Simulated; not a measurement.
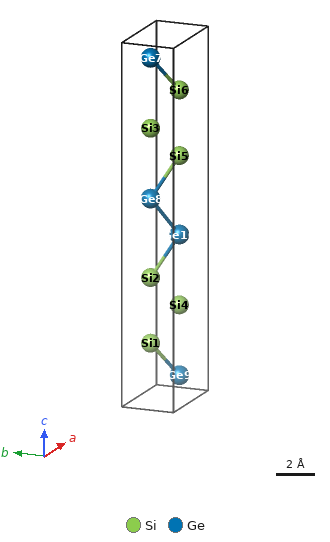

The input geometry (ball-and-stick view of the cell of the calculation, seen at an oblique angle; atoms are numbered from 1 in the order of the input).

**Single-point calculation of Ge2Si3**

- system: Ge2Si3 (10 atoms in the cell)
- method: DFT, PBE, dispersion d3bj, plane waves, PAW, no spin polarisation

The structure was made by a generator, so it may or may not be a known phase. Figures and captions count atoms from 1; the log counts them from 0 in places.

**Input file**
```yaml
crystal:
  lattice:
    - [2.8383529703, 0.0, 0.0]
    - [-1.4191764851, 2.4580857772, 0.0]
    - [0.0, 0.0, 23.6925315802]
  atoms:
    - { symbol: Si, position: [0.3333333333, 0.6666666667, 0.1598965964] }
    - { symbol: Si, position: [0.3333333333, 0.6666666667, 0.3401034036] }
    - { symbol: Si, position: [0.3333333333, 0.6666666667, 0.75] }
    - { symbol: Si, position: [0.6666666667, 0.3333333333, 0.25] }
    - { symbol: Si, position: [0.6666666667, 0.3333333333, 0.6598965964] }
    - { symbol: Si, position: [0.6666666667, 0.3333333333, 0.8401034036] }
    - { symbol: Ge, position: [0.3333333333, 0.6666666667, 0.9431866708] }
    - { symbol: Ge, position: [0.3333333333, 0.6666666667, 0.5568133292] }
    - { symbol: Ge, position: [0.6666666667, 0.3333333333, 0.0568133292] }
    - { symbol: Ge, position: [0.6666666667, 0.3333333333, 0.4431866708] }
basis:
  ecutwfc: 420
kpoints:
  mp_grid: { grid: [12, 12, 2] }
hamiltonian:
  xc: pbe
  dispersion: d3bj
scf:
  occupations: { method: gaussian, width: 0.1 }
output:
  forces: true
  eigenvalues: true
  stress: true
```

Machine: 1 thread of AMD EPYC (Zen 3), 32 GiB of memory available, shared host.

Launch command:
```bash
dft run input.yaml --threads 1 --pin off --max-ram 2560MiB --backend cpu --events-out ev --progress --plain --runs-dir out
```

**The program's output**
```
Engine: dft, x86_64-unknown-linux-gnu
Pseudopotentials: kind: paw
Pseudopotential: Si, paw, valence charge 4, recommended cutoff 420 eV (normal), Si.paw
Pseudopotential: Ge, paw, valence charge 14, recommended cutoff 420 eV (normal), Ge.paw
Functional definition: PBE
  parameter kappa = 0.804
  parameter beta = 0.06672455060314922
  exchange = pbe_x(kappa = kappa, mu = beta*pi^2/3)
  correlation = pbe_c(beta = beta)
Crystal: 10 atoms, lattice volume = 165.301 Å³
Basis set: ecut = 420 eV, 3247 PW (Γ), exchange–correlation on 40×40×320 points (8 copies of the dense FFT grid, shifted against one another)
Bands: 50, of which v1, the nominal top of the filled ones, is band 40 counted from 1 (39 counted from 0)
Symmetry: 24 space group operations
Space group: P63/mmc (ITA 194), of the structure as read, at distance tolerance 5.5e-5 Å
k-points: 38 of 288
Non-local potential: Si, projectors of the file, l = 0: 2, l = 1: 2, l = 2: 2
Non-local potential: Ge, projectors of the file, l = 0: 2, l = 1: 2, l = 2: 3, l = 3: 1
PAW form: soft (Blöchl's): semilocal exchange-correlation on the pseudo side does not see the compensation charge
PAW one-centre angular grid: Si, 110 points (default); XC on 64 Gauss nodes
PAW one-centre angular grid: Ge, 590 points (default); XC on 64 Gauss nodes
Initial density: superposition of atomic densities (neutral atoms: chi_scale 0, normalization atom), corrected by the library's trained network
Initial wavefunctions: pseudopotential atomic-orbital guess
Functional: x = pbe(κ = 0.804, μ = 0.2195149727645171), c = pbe(β = 0.06672455060314922)
SCF iter   1: F=—  HF=-20993.955071 eV  |F-HF|=—  |Δ(HF+E_count)|=         —  Δρ=3.72e-3  dr2=3.64e-1  ethr=1.77e-3  ⟨swp⟩=6.4  Hψ=16927  notcnv=0  defer=86
automatic band count: the SCF goes on with 60 bands, as 50 were too few: the levels above may hold too much charge
preconditioner: auto → Resta (q_TF=auto, 2.417 Å⁻¹)  ε∞=2.8  [insulator: Δε(μ)=0.149 eV  Ē_g=19.130 eV  σ=0.100 eV  W_gap=0.70  n_scr=18 (ndim 8)  ℏωp=25.8 eV  f_vac=0.000  D(μ)=1.24/eV (n_scr^D=8)  ε∞_Penn≈2.8]
SCF iter   2: F=—  HF=-20993.927873 eV  |F-HF|=—  |Δ(HF+E_count)|=   2.72e-2  Δρ=1.44e-3  dr2=2.78e-3  ethr=4.55e-4  ⟨swp⟩=1.1  Hψ=2624  notcnv=0  defer=121
SCF iter   3: F=—  HF=-20993.927946 eV  |F-HF|=—  |Δ(HF+E_count)|=   7.30e-5  Δρ=7.76e-4  dr2=7.28e-4  ethr=3.47e-6  ⟨swp⟩=2.5  Hψ=3300  notcnv=0  defer=121
SCF iter   4: F=—  HF=-20993.928107 eV  |F-HF|=—  |Δ(HF+E_count)|=   1.60e-4  Δρ=2.00e-4  dr2=5.54e-5  ethr=9.10e-7  ⟨swp⟩=2.2  Hψ=3304  notcnv=0  defer=121
SCF iter   5: F=—  HF=-20993.928172 eV  |F-HF|=—  |Δ(HF+E_count)|=   6.56e-5  Δρ=3.94e-5  dr2=2.91e-6  ethr=6.93e-8  ⟨swp⟩=2.0  Hψ=3261  notcnv=0  defer=121
SCF iter   6: F=—  HF=-20993.928173 eV  |F-HF|=—  |Δ(HF+E_count)|=   5.00e-7  Δρ=1.10e-5  dr2=1.98e-7  ethr=3.63e-9  ⟨swp⟩=1.9  Hψ=2021  notcnv=0  defer=121
SCF iter   7: F=-20993.928173 eV  HF=-20993.928173 eV  |F-HF|=2.84e-10  |Δ(HF+E_count)|=   5.30e-8  Δρ=1.94e-6  dr2=4.62e-9  ethr=1.25e-10  ⟨swp⟩=9.6  Hψ=10321  notcnv=0
SCF 1 converged in 7 iterations: F = -20993.928173 eV  dr2 = 4.62e-9
  greatest PAW one-centre occupation: 0.998 electrons in one spin orbital (limit 2), on the Ge atom at site 8 (counted from 0), in its partial waves of l = 2
```

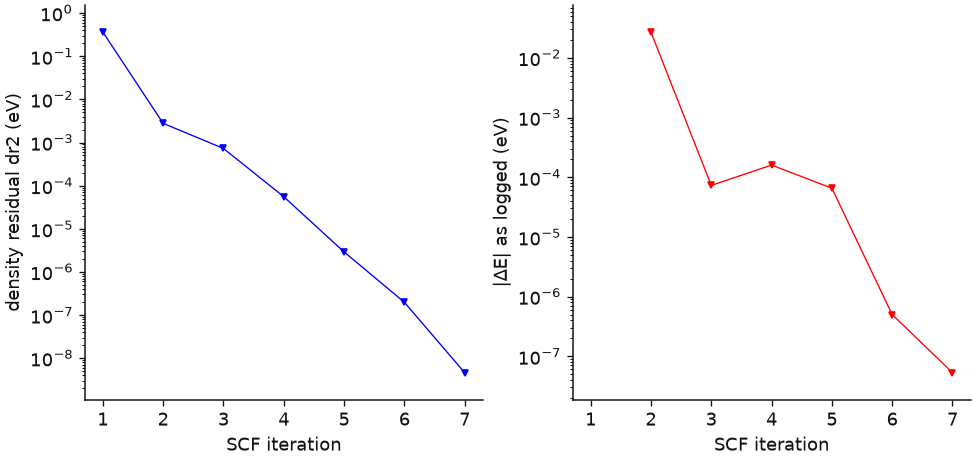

Convergence of the self-consistent field: density residual dr2 and size of the energy change against the SCF iteration. The residual falls at every step.

```
SCF converged after 7 iterations
Free energy (F): -20993.928173 eV
Harris-Foulkes:  -20993.928173 eV  (|F-HF|=2.84e-10)
Internal energy: -20993.922043 eV  (E = F + TS)
E sigma→0 (E₀):  -20993.925108 eV
Entropy (-TS):   -0.006129 eV (-0.613 meV/atom)
Fermi energy:    10.610678 eV
--- Per-component energies (eV) ---
  E_band       = -358.433699
  E_kinetic    = 681.939841
  E_local      = -14632.140435  (includes V_loc(G=0)·N_el)
  E_nonlocal   = 1813.592318
  E_hartree    = 6778.742267
  E_xc         = -637.147338
  E_vxc        = -543.206233  (∫ρ·V_xc dr)
  E_paw        = -11137.442113  (= ΣΔE_a)
  E_vpaw       = -1236.103862  (= ΣTr[D̂ρ^β])
  E_aug_tail   = 0.001375  (compensation charges beyond the density's cutoff)
  E_ewald      = -3857.604887
  E_disp       = -3.863071  (pairwise vdW)
  E_smearing   = -0.006129  (= −TS)
  E_closure    = -0.000000  (closes the sum)
  Σ components = -20993.928173   (vs F -20993.928173, Δ=0.00e0)
--- Forces (eV/Å), atoms counted from 1 ---
  atom   1  Si    -0.00000000    -0.00000000     0.02308431
  atom   2  Si    -0.00000000    -0.00000000    -0.02308431
  atom   3  Si    -0.00000000    -0.00000000     0.00000000
  atom   4  Si     0.00000000     0.00000000    -0.00000000
  atom   5  Si     0.00000000     0.00000000     0.02308431
  atom   6  Si     0.00000000     0.00000000    -0.02308431
  atom   7  Ge    -0.00000000    -0.00000000    -0.01636801
  atom   8  Ge     0.00000000    -0.00000000     0.01636801
  atom   9  Ge     0.00000000     0.00000000     0.01636801
  atom  10  Ge     0.00000000     0.00000000    -0.01636801
  max |Σ_I F_I| component: 1.11e-16 eV/Å
--- Stress (GPa, compression-positive) ---
       -3.860506      -0.000000      -0.000000
       -0.000000      -3.860506      -0.000000
       -0.000000      -0.000000      -3.816251
  P = ⅓ Tr σ = -3.8458 GPa (-38.458 kbar)
--- Band table (eV; the first three rows and the last of 38) ---
  k-point 0: bands = ["-14.1885", "-14.1884", "-14.1807", "-14.1807", "-14.1667", "-14.1667", "-14.1667", "-14.1667", "-14.1648", "-14.1648", "-14.1648", "-14.1648", "-14.0872", "-14.0872", "-14.0872", "-14.0872", "-14.0736", "-14.0736", "-14.0736", "-14.0736", "-3.1447", "-3.0241", "-2.6613", "-2.0942", "-1.9930", "-0.9938", "-0.6064", "0.4021", "1.8280", "2.9158", "4.4697", "6.2674", "6.9460", "9.8305", "9.8403", "13.2372", "13.7054", "16.7044", "17.7080", "17.7080", "17.7169", "17.7169", "18.2387", "18.8014", "18.8014", "18.8871", "18.8871", "19.3736", "19.3736", "19.3915", "19.3915", "19.7318", "19.7318", "19.9768", "19.9768", "20.2681", "20.2681", "20.4260", "20.4260", "20.5296"]
  k-point 1: bands = ["-14.1884", "-14.1884", "-14.1807", "-14.1807", "-14.1667", "-14.1667", "-14.1667", "-14.1667", "-14.1648", "-14.1648", "-14.1648", "-14.1648", "-14.0872", "-14.0872", "-14.0872", "-14.0872", "-14.0736", "-14.0736", "-14.0736", "-14.0736", "-3.0970", "-3.0970", "-2.4645", "-2.4645", "-1.4948", "-1.4948", "-0.0469", "-0.0469", "2.3454", "2.3454", "5.2163", "5.2163", "8.1854", "8.1854", "11.6002", "11.6002", "15.3648", "15.3648", "17.7124", "17.7124", "17.7124", "17.7124", "18.8411", "18.8411", "18.8411", "18.8411", "19.3849", "19.3849", "19.3849", "19.3849", "19.4743", "19.4743", "19.8354", "19.8354", "19.8354", "19.8354", "20.3673", "20.3673", "20.3673", "20.3673"]
  k-point 2: bands = ["-14.1839", "-14.1839", "-14.1772", "-14.1772", "-14.1670", "-14.1670", "-14.1648", "-14.1648", "-14.1577", "-14.1577", "-14.1559", "-14.1559", "-14.0920", "-14.0920", "-14.0887", "-14.0887", "-14.0787", "-14.0787", "-14.0742", "-14.0742", "-2.9768", "-2.8573", "-2.4907", "-1.9247", "-1.8244", "-0.8254", "-0.4398", "0.5670", "1.9958", "3.0793", "4.6367", "6.4238", "7.1156", "9.9870", "9.9971", "13.3808", "13.8312", "15.8322", "15.8509", "16.8136", "16.8285", "16.8389", "16.9776", "17.1319", "17.8703", "17.9840", "18.0995", "18.3406", "18.4727", "18.5114", "18.8912", "18.9982", "19.1227", "19.3427", "19.4460", "19.4883", "20.1449", "20.2971", "20.3339", "20.4385"]
  k-point 37: bands = ["-14.1486", "-14.1486", "-14.1393", "-14.1393", "-14.1393", "-14.1393", "-14.1157", "-14.1157", "-14.1102", "-14.1102", "-14.1102", "-14.1102", "-14.1086", "-14.1086", "-14.1036", "-14.1036", "-14.0806", "-14.0806", "-14.0806", "-14.0806", "4.3040", "4.3040", "4.3997", "4.3997", "4.7690", "4.7690", "5.1875", "5.1875", "5.7298", "5.7298", "5.8477", "5.8477", "6.6690", "6.6690", "6.8630", "6.8630", "7.3816", "7.3816", "7.7700", "7.7700", "8.0978", "8.0978", "9.0458", "9.0458", "9.8777", "9.8777", "10.0338", "10.0338", "10.7590", "10.7590", "12.2805", "12.2805", "12.3997", "12.3997", "14.7481", "14.7481", "15.3297", "15.3297", "15.7990", "15.7990"]
```

**Results in brief**

```csv
quantity,value
outcome,converged
space group (tolerance 0.01 Å),P6₃/mmc (194)
electrons treated,80
free energy,−20993.9282 eV
Fermi energy,10.611 eV
gap on the k-point mesh,none (metallic)
pressure,−3.85 GPa
largest force (length of the vector),0.023 eV/Å
wall time,17 s
peak memory,0.63 GiB
```

Settings chosen away from the usual ones: hamiltonian.dispersion set to d3bj.
